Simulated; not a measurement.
## Single-point calculation, with input and output: Mn₂B (charge −0.25)

Mn₂B (6 atoms in the cell, total charge −0.25), computed with DFT PBE, scalar-relativistic, plane waves, PAW, spin-polarised.

The structure derives from an entry of the Crystallography Open Database. Figures and captions count atoms from 1; the log counts them from 0 in places.

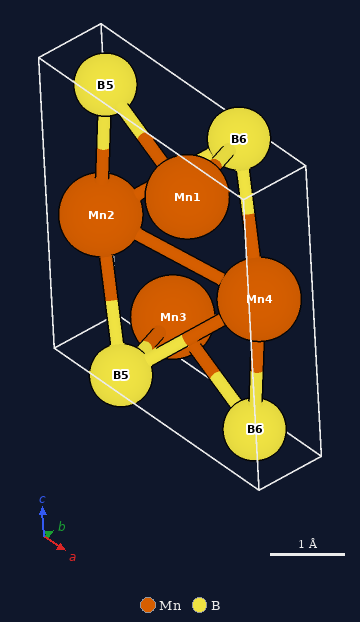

Figure 1. The structure (ball-and-stick view of the cell of the calculation, seen slightly off an axis; atoms are numbered from 1 in the order of the input). An atom can appear more than once, as a periodic image.

Key numbers:

```json
{"quantity": "outcome", "value": "converged"}
{"quantity": "space group (tolerance 0.01 Å)", "value": "I4/mcm (140)"}
{"quantity": "electrons treated", "value": "66.250"}
{"quantity": "free energy", "value": "−15904.8877 eV"}
{"quantity": "Fermi energy", "value": "18.649 eV"}
{"quantity": "gap on the k-point mesh", "value": "none (metallic)"}
{"quantity": "net moment of the cell", "value": "0.00 μB"}
{"quantity": "integrated absolute moment", "value": "4.65 μB"}
{"quantity": "pressure", "value": "−16.74 GPa"}
{"quantity": "largest force (length of the vector)", "value": "0.365 eV/Å"}
{"quantity": "hardware", "value": "2 threads of Arm Neoverse N1, 98 GiB of memory available, shared host"}
{"quantity": "wall time", "value": "5.1 min (CPU time 10 min)"}
{"quantity": "peak memory", "value": "1.1 GiB"}
```

Remarks:

Notes on the run: the search outside the symmetry group is no proof of a minimum. The cell is charged and computed with a neutralising background, so its energy and pressure depend on the cell and aren't those of a real crystal.

The input:
```yaml
crystal:
  lattice:
    - [-2.574, 2.574, 2.104]
    - [2.574, -2.574, 2.104]
    - [2.574, 2.574, -2.104]
  atoms:
    - { symbol: Mn, position: [0.663, 0.163, 0.826], spin: -1.1 }
    - { symbol: Mn, position: [0.163, 0.337, 0.5], spin: 1.1 }
    - { symbol: Mn, position: [0.337, 0.837, 0.174], spin: 1.1 }
    - { symbol: Mn, position: [0.837, 0.663, 0.5], spin: -1.1 }
    - { symbol: B, position: [0.25, 0.25, 0.0] }
    - { symbol: B, position: [0.75, 0.75, 0.0] }
magnetization:
  spin_polarized: true
total_charge: -0.25
basis:
  ecutwfc: 420
  fft_grid_basis: typed
kpoints:
  mp_grid: { grid: [10, 10, 10] }
hamiltonian:
  xc: pbe
  pseudopotentials: { kind: paw }
scf:
  occupations: { method: gaussian, width: 0.05 }
output:
  forces: true
  stress: true
  eigenvalues: true
  bader: true
  write_density: true
  volumetric_format: npy
  populations: true
```

Launch command:
```bash
dft run input.yaml --threads 2 --pin off --max-ram 4096MiB --backend cpu --events-out ev --progress --plain --runs-dir out
```

The program's output:
```
Engine: dft, aarch64-unknown-linux-gnu
Pseudopotentials: kind: paw
Pseudopotential: Mn, paw, valence charge 15, recommended cutoff 420 eV (normal), Mn.paw
Pseudopotential: B, paw, valence charge 3, recommended cutoff 420 eV (normal), B.paw
Functional definition: PBE
  parameter kappa = 0.804
  parameter beta = 0.06672455060314922
  exchange = pbe_x(kappa = kappa, mu = beta*pi^2/3)
  correlation = pbe_c(beta = beta)
Crystal: 6 atoms, lattice volume = 55.760 Å³
Basis set: ecut = 420 eV, 1079 PW (Γ), exchange–correlation on 60×60×60 points (8 copies of the dense FFT grid, shifted against one another)
Bands: 43, of which v1, the nominal top of the filled ones, is band 33 counted from 1 (32 counted from 0)
Symmetry: 4 space group operations
Space group: Ima2 (ITA 46), of the structure as read, at distance tolerance 3.8e-5 Å
Magnetic group: BNS 72.541 (UNI 639), of the structure as read, at distance tolerance 3.8e-5 Å
k-points: 171 of 1000 (time reversal used)
Non-local potential: Mn, projectors of the file, l = 0: 3, l = 1: 2, l = 2: 3, l = 3: 1
Non-local potential: B, projectors of the file, l = 0: 2, l = 1: 2, l = 2: 1
PAW form: soft (Blöchl's): semilocal exchange-correlation on the pseudo side does not see the compensation charge
PAW one-centre angular grid: Mn, 590 points (default); XC on 64 Gauss nodes
PAW one-centre angular grid: B, 110 points (default); XC on 64 Gauss nodes
Initial density: superposition of atomic densities (chi_scale 0.1, normalization cell)
Starting moments: Σ|m| = 4.4 μB on 4 of 6 sites
Starting magnetic order: antiferromagnet; an inversion exchanges its spin sublattices: spin-degenerate at every k-point
Initial wavefunctions: pseudopotential atomic-orbital guess
Functional: x = pbe(κ = 0.804, μ = 0.2195149727645171), c = pbe(β = 0.06672455060314922)
SCF iter   1: F=—  HF=-15911.508344 eV  |F-HF|=—  |Δ(HF+E_count)|=         —  Δρ=1.18e-1 (↑1.18e-1 ↓1.18e-1)  dr2=2.26e1  dr2_m=1.62e0  M=-0.000 μB ∫|m|=1.898 μB  β_m=0.30  ethr=3.10e-3  ⟨swp⟩=6.3  Hψ=51528  notcnv=0  defer=3
Mixer restart at iter 1: flushing history
preconditioner: auto → Kerker (q_TF=auto, 2.808 Å⁻¹)  [metal: Δε(μ)=0.006 eV  Ē_g=6.594 eV  σ=0.050 eV  W_gap=0.07  n_scr=16 (ndim 8)  ℏωp=29.1 eV  f_vac=0.000  D(μ)=3.66/eV (n_scr^D=34)]
spin=Collinear: Kerker preconditioning applied to the charge; magnetization (m = ρ↑ − ρ↓) channel mixes plain (no charge-response kernel on spin).
SCF iter   2: F=—  HF=-15902.239512 eV  |F-HF|=—  |Δ(HF+E_count)|=    9.27e0  Δρ=3.61e-2 (↑3.61e-2 ↓3.61e-2)  dr2=3.08e0  dr2_m=4.81e-2  M=-0.000 μB ∫|m|=3.117 μB  β_m=0.36  ethr=3.10e-3  ⟨swp⟩=3.0  Hψ=33026  notcnv=0  defer=518
SCF iter   3: F=—  HF=-15902.503707 eV  |F-HF|=—  |Δ(HF+E_count)|=   2.64e-1  Δρ=1.99e-2 (↑1.99e-2 ↓1.99e-2)  dr2=1.08e-1  dr2_m=1.34e-1  M=0.000 μB ∫|m|=3.898 μB  β_m=0.68  ethr=3.10e-3  ⟨swp⟩=2.1  Hψ=22210  notcnv=0  defer=540
SCF iter   4: F=—  HF=-15904.695733 eV  |F-HF|=—  |Δ(HF+E_count)|=    2.19e0  Δρ=1.71e-2 (↑1.71e-2 ↓1.71e-2)  dr2=2.46e-1  dr2_m=7.85e-2  M=0.000 μB ∫|m|=4.389 μB  β_m=0.84  ethr=1.63e-4  ⟨swp⟩=3.0  Hψ=30270  notcnv=0  defer=540
SCF iter   5: F=—  HF=-15904.885296 eV  |F-HF|=—  |Δ(HF+E_count)|=   1.90e-1  Δρ=4.60e-3 (↑4.60e-3 ↓4.60e-3)  dr2=4.87e-3  dr2_m=9.91e-3  M=-0.000 μB ∫|m|=4.468 μB  β_m=0.92  ethr=1.63e-4  ⟨swp⟩=3.8  Hψ=30462  notcnv=0  defer=540
SCF iter   6: F=—  HF=-15904.887128 eV  |F-HF|=—  |Δ(HF+E_count)|=   1.83e-3  Δρ=2.28e-3 (↑2.28e-3 ↓2.28e-3)  dr2=9.43e-3  dr2_m=1.60e-4  M=0.000 μB ∫|m|=4.558 μB  β_m=0.96  ethr=7.35e-6  ⟨swp⟩=2.1  Hψ=28675  notcnv=0  defer=534
SCF iter   7: F=—  HF=-15904.887996 eV  |F-HF|=—  |Δ(HF+E_count)|=   8.68e-4  Δρ=9.25e-4 (↑9.18e-4 ↓9.25e-4)  dr2=1.63e-3  dr2_m=4.18e-5  M=-0.000 μB ∫|m|=4.611 μB  β_m=0.98  ethr=7.35e-6  ⟨swp⟩=2.1  Hψ=21091  notcnv=0  defer=534
SCF iter   8: F=—  HF=-15904.887723 eV  |F-HF|=—  |Δ(HF+E_count)|=   2.72e-4  Δρ=1.70e-4 (↑1.70e-4 ↓9.49e-5)  dr2=2.62e-5  dr2_m=3.16e-6  M=0.000 μB ∫|m|=4.643 μB  β_m=0.90  ethr=2.46e-6  ⟨swp⟩=2.0  Hψ=20037  notcnv=0  defer=534
SCF iter   9: F=—  HF=-15904.887718 eV  |F-HF|=—  |Δ(HF+E_count)|=   5.20e-6  Δρ=1.21e-4 (↑6.98e-5 ↓1.21e-4)  dr2=1.57e-5  dr2_m=5.07e-7  M=-0.000 μB ∫|m|=4.648 μB  β_m=0.67  ethr=3.96e-8  ⟨swp⟩=2.4  Hψ=25591  notcnv=0  defer=534
SCF iter  10: F=—  HF=-15904.887717 eV  |F-HF|=—  |Δ(HF+E_count)|=   1.16e-6  Δρ=4.79e-5 (↑1.73e-5 ↓4.79e-5)  dr2=1.75e-6  dr2_m=2.25e-7  M=-0.000 μB ∫|m|=4.648 μB  β_m=0.83  ethr=2.37e-8  ⟨swp⟩=2.3  Hψ=18915  notcnv=0  defer=534
SCF iter  11: F=—  HF=-15904.887718 eV  |F-HF|=—  |Δ(HF+E_count)|=   7.06e-7  Δρ=8.62e-6 (↑6.65e-6 ↓8.62e-6)  dr2=9.85e-8  dr2_m=6.19e-9  M=-0.000 μB ∫|m|=4.648 μB  β_m=0.88  ethr=2.65e-9  ⟨swp⟩=2.0  Hψ=19948  notcnv=0  defer=534
SCF iter  12: F=—  HF=-15904.887718 eV  |F-HF|=—  |Δ(HF+E_count)|=   1.73e-8  Δρ=2.95e-6 (↑2.95e-6 ↓1.11e-6)  dr2=9.02e-9  dr2_m=5.22e-10  M=0.000 μB ∫|m|=4.648 μB  β_m=0.94  ethr=1.49e-10  ⟨swp⟩=2.0  Hψ=22739  notcnv=0  defer=534
SCF iter  13: F=-15904.887718 eV  HF=-15904.887718 eV  |F-HF|=3.15e-8  |Δ(HF+E_count)|=   2.58e-9  Δρ=3.55e-6 (↑3.55e-6 ↓3.36e-6)  dr2=3.26e-8  dr2_m=1.89e-11  M=-0.000 μB ∫|m|=4.648 μB  ethr=1.36e-11  ⟨swp⟩=8.1  Hψ=52007  notcnv=0
SCF 1 converged in 13 iterations: F = -15904.887718 eV  dr2 = 3.26e-8
  greatest PAW one-centre occupation: 1.000 electrons in one spin orbital (limit 2), on the Mn atom at site 2 (counted from 0), in its partial waves of l = 0
Symmetry: 2 space group operations
k-points: 282 of 1000 (time reversal used)
Initial density: read from a saved state, or passed on in memory by an earlier SCF of this step, an earlier step, the calling program or the single point that the run made first
Starting moments: Σ|m| = 4.4 μB on 4 of 6 sites; this step starts from the density that it was given
Initial wavefunctions: those read from a saved state, or passed on in memory by an earlier step or the calling program
iter 1 solved again at ethr=4.92e-11 eV; its pass at ethr=1.51e-6 eV (dr2=3.26e-8 eV) is discarded
SCF iter   1: F=—  HF=-15904.887718 eV  |F-HF|=—  |Δ(HF+E_count)|=         —  Δρ=3.55e-6 (↑3.55e-6 ↓3.36e-6)  dr2=3.26e-8  dr2_m=1.89e-11  M=-0.000 μB ∫|m|=4.648 μB  ethr=4.92e-11  ⟨swp⟩=1.0  Hψ=106121  notcnv=0
preconditioner: auto → Kerker (q_TF=auto, 2.808 Å⁻¹)  [metal: Δε(μ)=0.002 eV  Ē_g=5.392 eV  σ=0.050 eV  W_gap=0.03  n_scr=16 (ndim 8)  ℏωp=29.1 eV  f_vac=0.000  D(μ)=4.03/eV (n_scr^D=46)]
spin=Collinear: Kerker preconditioning applied to the charge; magnetization (m = ρ↑ − ρ↓) channel mixes plain (no charge-response kernel on spin).
SCF iter   2: F=—  HF=-15904.887718 eV  |F-HF|=—  |Δ(HF+E_count)|=   6.45e-7  Δρ=7.65e-5 (↑7.65e-5 ↓7.65e-5)  dr2=1.53e-5  dr2_m=5.61e-9  M=0.000 μB ∫|m|=4.648 μB  β_m=0.30  ethr=4.92e-11  ⟨swp⟩=4.0  Hψ=58931  notcnv=0
SCF iter   3: F=—  HF=-15904.887720 eV  |F-HF|=—  |Δ(HF+E_count)|=   1.36e-6  Δρ=1.38e-4 (↑1.38e-4 ↓1.38e-4)  dr2=4.64e-5  dr2_m=2.39e-8  M=-0.000 μB ∫|m|=4.648 μB  β_m=0.20  ethr=4.92e-11  ⟨swp⟩=3.0  Hψ=54712  notcnv=0  recentre
SCF iter   4: F=-15904.887718 eV  HF=-15904.887718 eV  |F-HF|=9.02e-9  |Δ(HF+E_count)|=   2.00e-6  Δρ=2.06e-6 (↑2.06e-6 ↓2.03e-6)  dr2=1.06e-8  dr2_m=6.24e-11  M=0.000 μB ∫|m|=4.648 μB  ethr=4.92e-11  ⟨swp⟩=1.2  Hψ=77366  notcnv=0
SCF 2 converged in 4 iterations: F = -15904.887718 eV  dr2 = 1.06e-8
SCF converged after 13 iterations
Magnetization: -0.0000 μB (33.1250 up, 33.1250 down)
Absolute magnetization: 4.6494 μB (∫|ρ↑−ρ↓|, with the PAW one-centre terms)
Spin contamination: 1.3532 ħ² per cell (⟨S²⟩ above its minimum at these occupations)
Per-site moments (μB) at R_I (Å): [(-1.0441320770486715, 0.9056820374530704), (1.0441319980770598, 0.9056820374530705), (1.0441319980770605, 0.9056820374530705), (-1.0441320770486715, 0.9056820374530705), (1.4446997483509795e-8, 0.8679), (1.444699745768576e-8, 0.8679)]
Free energy (F): -15904.887718 eV
Harris-Foulkes:  -15904.887718 eV  (|F-HF|=3.15e-8)
Internal energy: -15904.882679 eV  (E = F + TS)
E sigma→0 (E₀):  -15904.885198 eV
Entropy (-TS):   -0.005039 eV (-0.840 meV/atom)
Fermi energy:    18.648640 eV
--- Per-component energies (eV) ---
  E_band       = -678.055144
  E_kinetic    = 1332.143066
  E_local      = -6979.734966  (includes V_loc(G=0)·N_el)
  E_nonlocal   = 971.437757
  E_hartree    = 2926.071657
  E_xc         = -529.830472
  E_vxc        = -673.089054  (∫ρ·V_xc dr)
  E_paw        = -5345.389818  (= ΣΔE_a)
  E_vpaw       = -1180.955539  (= ΣTr[D̂ρ^β])
  E_aug_tail   = -0.000043  (compensation charges beyond the density's cutoff)
  E_ewald      = -8279.579859
  E_smearing   = -0.005039  (= −TS)
  E_closure    = 0.000000  (closes the sum)
  E_deformation_potential = -7.290328  (in the stress; not in F)
  Σ components = -15904.887718   (vs F -15904.887718, Δ=0.00e0)
--- Forces (eV/Å), atoms counted from 1 ---
  atom   1  Mn     0.00560832    -0.36513951     0.00000000
  atom   2  Mn    -0.00562979    -0.36514495     0.00000000
  atom   3  Mn    -0.00562979     0.36514495     0.00000000
  atom   4  Mn     0.00560832     0.36513951     0.00000000
  atom   5  B      0.00002501     0.00000000     0.00000000
  atom   6  B      0.00002501    -0.00000000     0.00000000
  max |Σ_I F_I| component: 7.08e-6 eV/Å
--- Stress (GPa, compression-positive) ---
      -18.262669       0.000000       0.000000
        0.000000     -16.584865       0.000000
        0.000000       0.000000     -15.363160
  P = ⅓ Tr σ = -16.7369 GPa (-167.369 kbar)
--- Band table (eV; the first three rows and the last of 342) ---
  k-point 0 ↑: bands = ["-61.4239", "-61.3862", "-60.1965", "-60.1631", "-30.2543", "-30.2257", "-30.1841", "-30.1750", "-30.1351", "-30.1176", "-29.0578", "-29.0238", "-28.9746", "-28.9152", "-28.8896", "-28.8634", "6.5595", "12.3366", "13.7330", "14.0031", "14.2947", "14.3282", "15.0850", "15.2940", "15.3248", "15.5426", "15.7247", "16.0501", "17.3103", "17.6270", "17.6688", "17.6990", "18.0436", "18.8212", "19.0084", "19.1161", "19.7299", "20.5138", "21.3598", "21.4132", "22.6303", "22.7072", "23.5122"]
  k-point 1 ↑: bands = ["-61.4231", "-61.3868", "-60.1961", "-60.1638", "-30.2526", "-30.2267", "-30.1866", "-30.1732", "-30.1356", "-30.1160", "-29.0557", "-29.0235", "-28.9737", "-28.9178", "-28.8919", "-28.8633", "6.6555", "12.3811", "13.5407", "13.5594", "14.4597", "14.6347", "15.1139", "15.2623", "15.3237", "15.5002", "15.7410", "16.0159", "17.3375", "17.6224", "17.6321", "17.6837", "17.9949", "18.8751", "19.0284", "19.1569", "19.7339", "20.4601", "21.0190", "21.4267", "22.5108", "22.5927", "23.6349"]
  k-point 2 ↑: bands = ["-61.4209", "-61.3885", "-60.1949", "-60.1656", "-30.2474", "-30.2286", "-30.1928", "-30.1686", "-30.1379", "-30.1124", "-29.0518", "-29.0214", "-28.9711", "-28.9259", "-28.8966", "-28.8632", "6.9304", "12.5074", "12.8751", "13.2449", "14.6522", "14.7274", "15.1667", "15.2965", "15.3925", "15.4625", "15.7902", "15.9144", "17.4150", "17.4981", "17.6169", "17.7534", "17.8673", "18.9856", "19.0252", "19.2835", "19.7441", "20.3491", "20.4317", "21.4383", "22.1574", "22.4388", "23.7968"]
  k-point 170 ↓: bands = ["-61.4041", "-61.4017", "-60.1836", "-60.1810", "-30.2689", "-30.2361", "-30.2291", "-30.1581", "-30.1001", "-30.0841", "-29.0858", "-28.9830", "-28.9692", "-28.9545", "-28.8887", "-28.8636", "8.9949", "11.5966", "12.2314", "12.2339", "14.1097", "14.7374", "14.7482", "15.2351", "15.6437", "16.1848", "16.4715", "16.6097", "16.8319", "17.0165", "17.2985", "17.7626", "18.0402", "18.3969", "19.0324", "19.4383", "19.5092", "19.5436", "19.7995", "19.9414", "20.0166", "21.4319", "25.5283"]
--- Löwdin populations: 6 sites ---
  site symbol       q [e]    m [muB]
     0     Mn     14.5331    -1.1653
     1     Mn     14.5332     1.1653
     2     Mn     14.5332     1.1653
     3     Mn     14.5331    -1.1653
     4      B      3.7925     0.0000
     5      B      3.7925     0.0000
  spilling = 0.008034 (of n_electrons = 66.250000)
--- Bader charges: 6 sites ---
  site symbol  charge [e]  shift [e]    m [muB]
     0     Mn      0.3165     0.0016    -1.1340
     1     Mn      0.3165     0.0016     1.1340
     2     Mn      0.3165     0.0016     1.1340
     3     Mn      0.3165     0.0016    -1.1340
     4      B     -0.7582     0.0033     0.0000
     5      B     -0.7579     0.0033     0.0000
  estimated error of the sums over rays = 4.8e-4 e
```

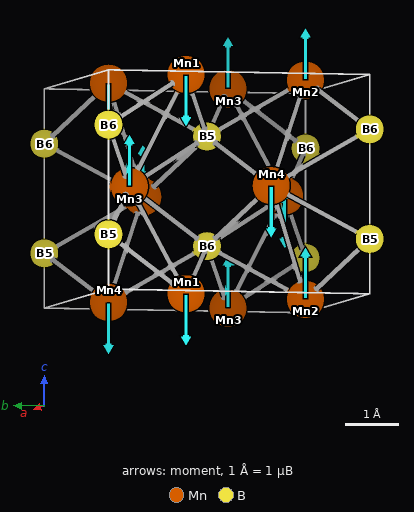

Figure 2. Magnetic moments of the sites as teal arrows (ball-and-stick view of the cell 2 times as large as that of the calculation, set on its symmetry axes, seen at an oblique angle; atoms are numbered from 1 in the order of the input); small moments hardly show. The run is collinear, so the axis drawn is arbitrary. Site moments: Mn1, Mn4 (−1.04 μB); Mn2, Mn3 (1.04 μB). They are counted near the atoms and needn't add up to the moment of the cell.

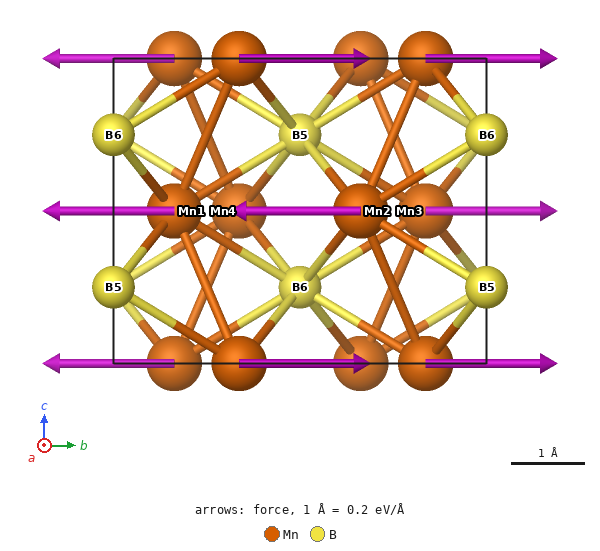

Figure 3. Forces on the atoms as pink arrows (ball-and-stick view of the cell 2 times as large as that of the calculation, set on its symmetry axes, along the a axis; atoms are numbered from 1 in the order of the input). The largest act on all 4 Mn atoms (0.37 eV/Å). The geometry is not a stationary point of this energy.

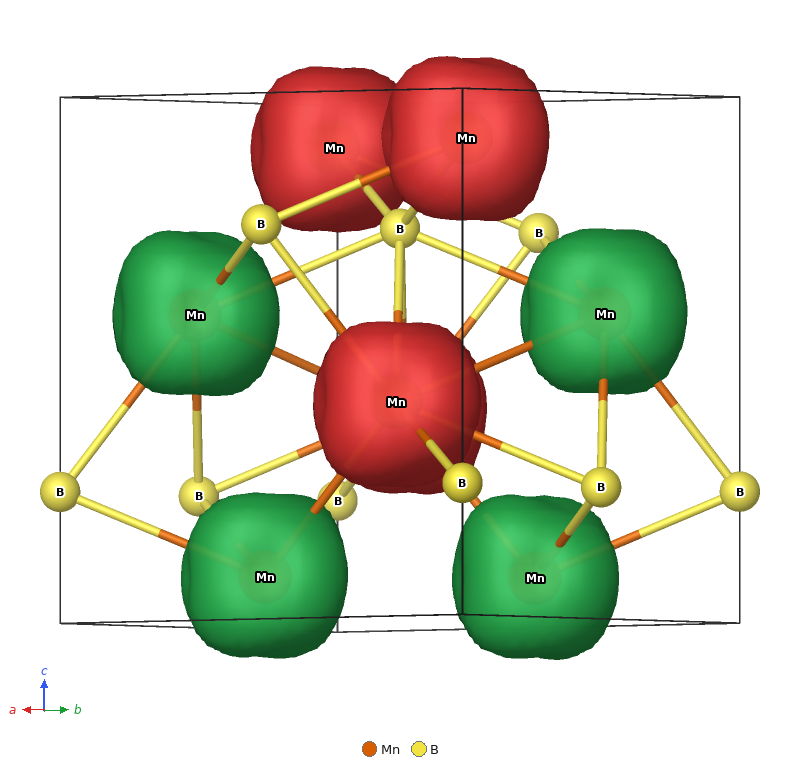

Figure 4. Isosurfaces of the spin density at +0.08 (green) and −0.08 e/Å³ (red), seen at an oblique angle. Sticks mark near contacts. The outline is the cell set on symmetry axes of the magnetic structure. The cell of the calculation (6 atoms) carries 0.0 μB net. Core electrons are frozen (PAW), so the fields are smoothed inside the atomic spheres.

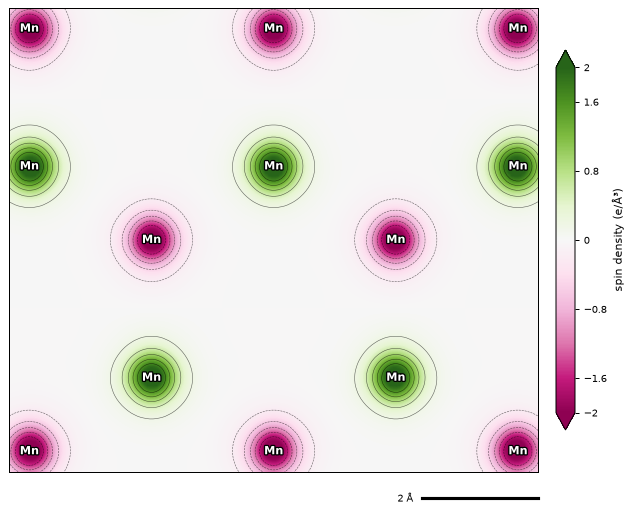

Figure 5. Spin density on the (011̄) plane of the conventional cell of the magnetic structure. The section cuts through Mn sites. The cell of the calculation (6 atoms) carries 0.0 μB net.
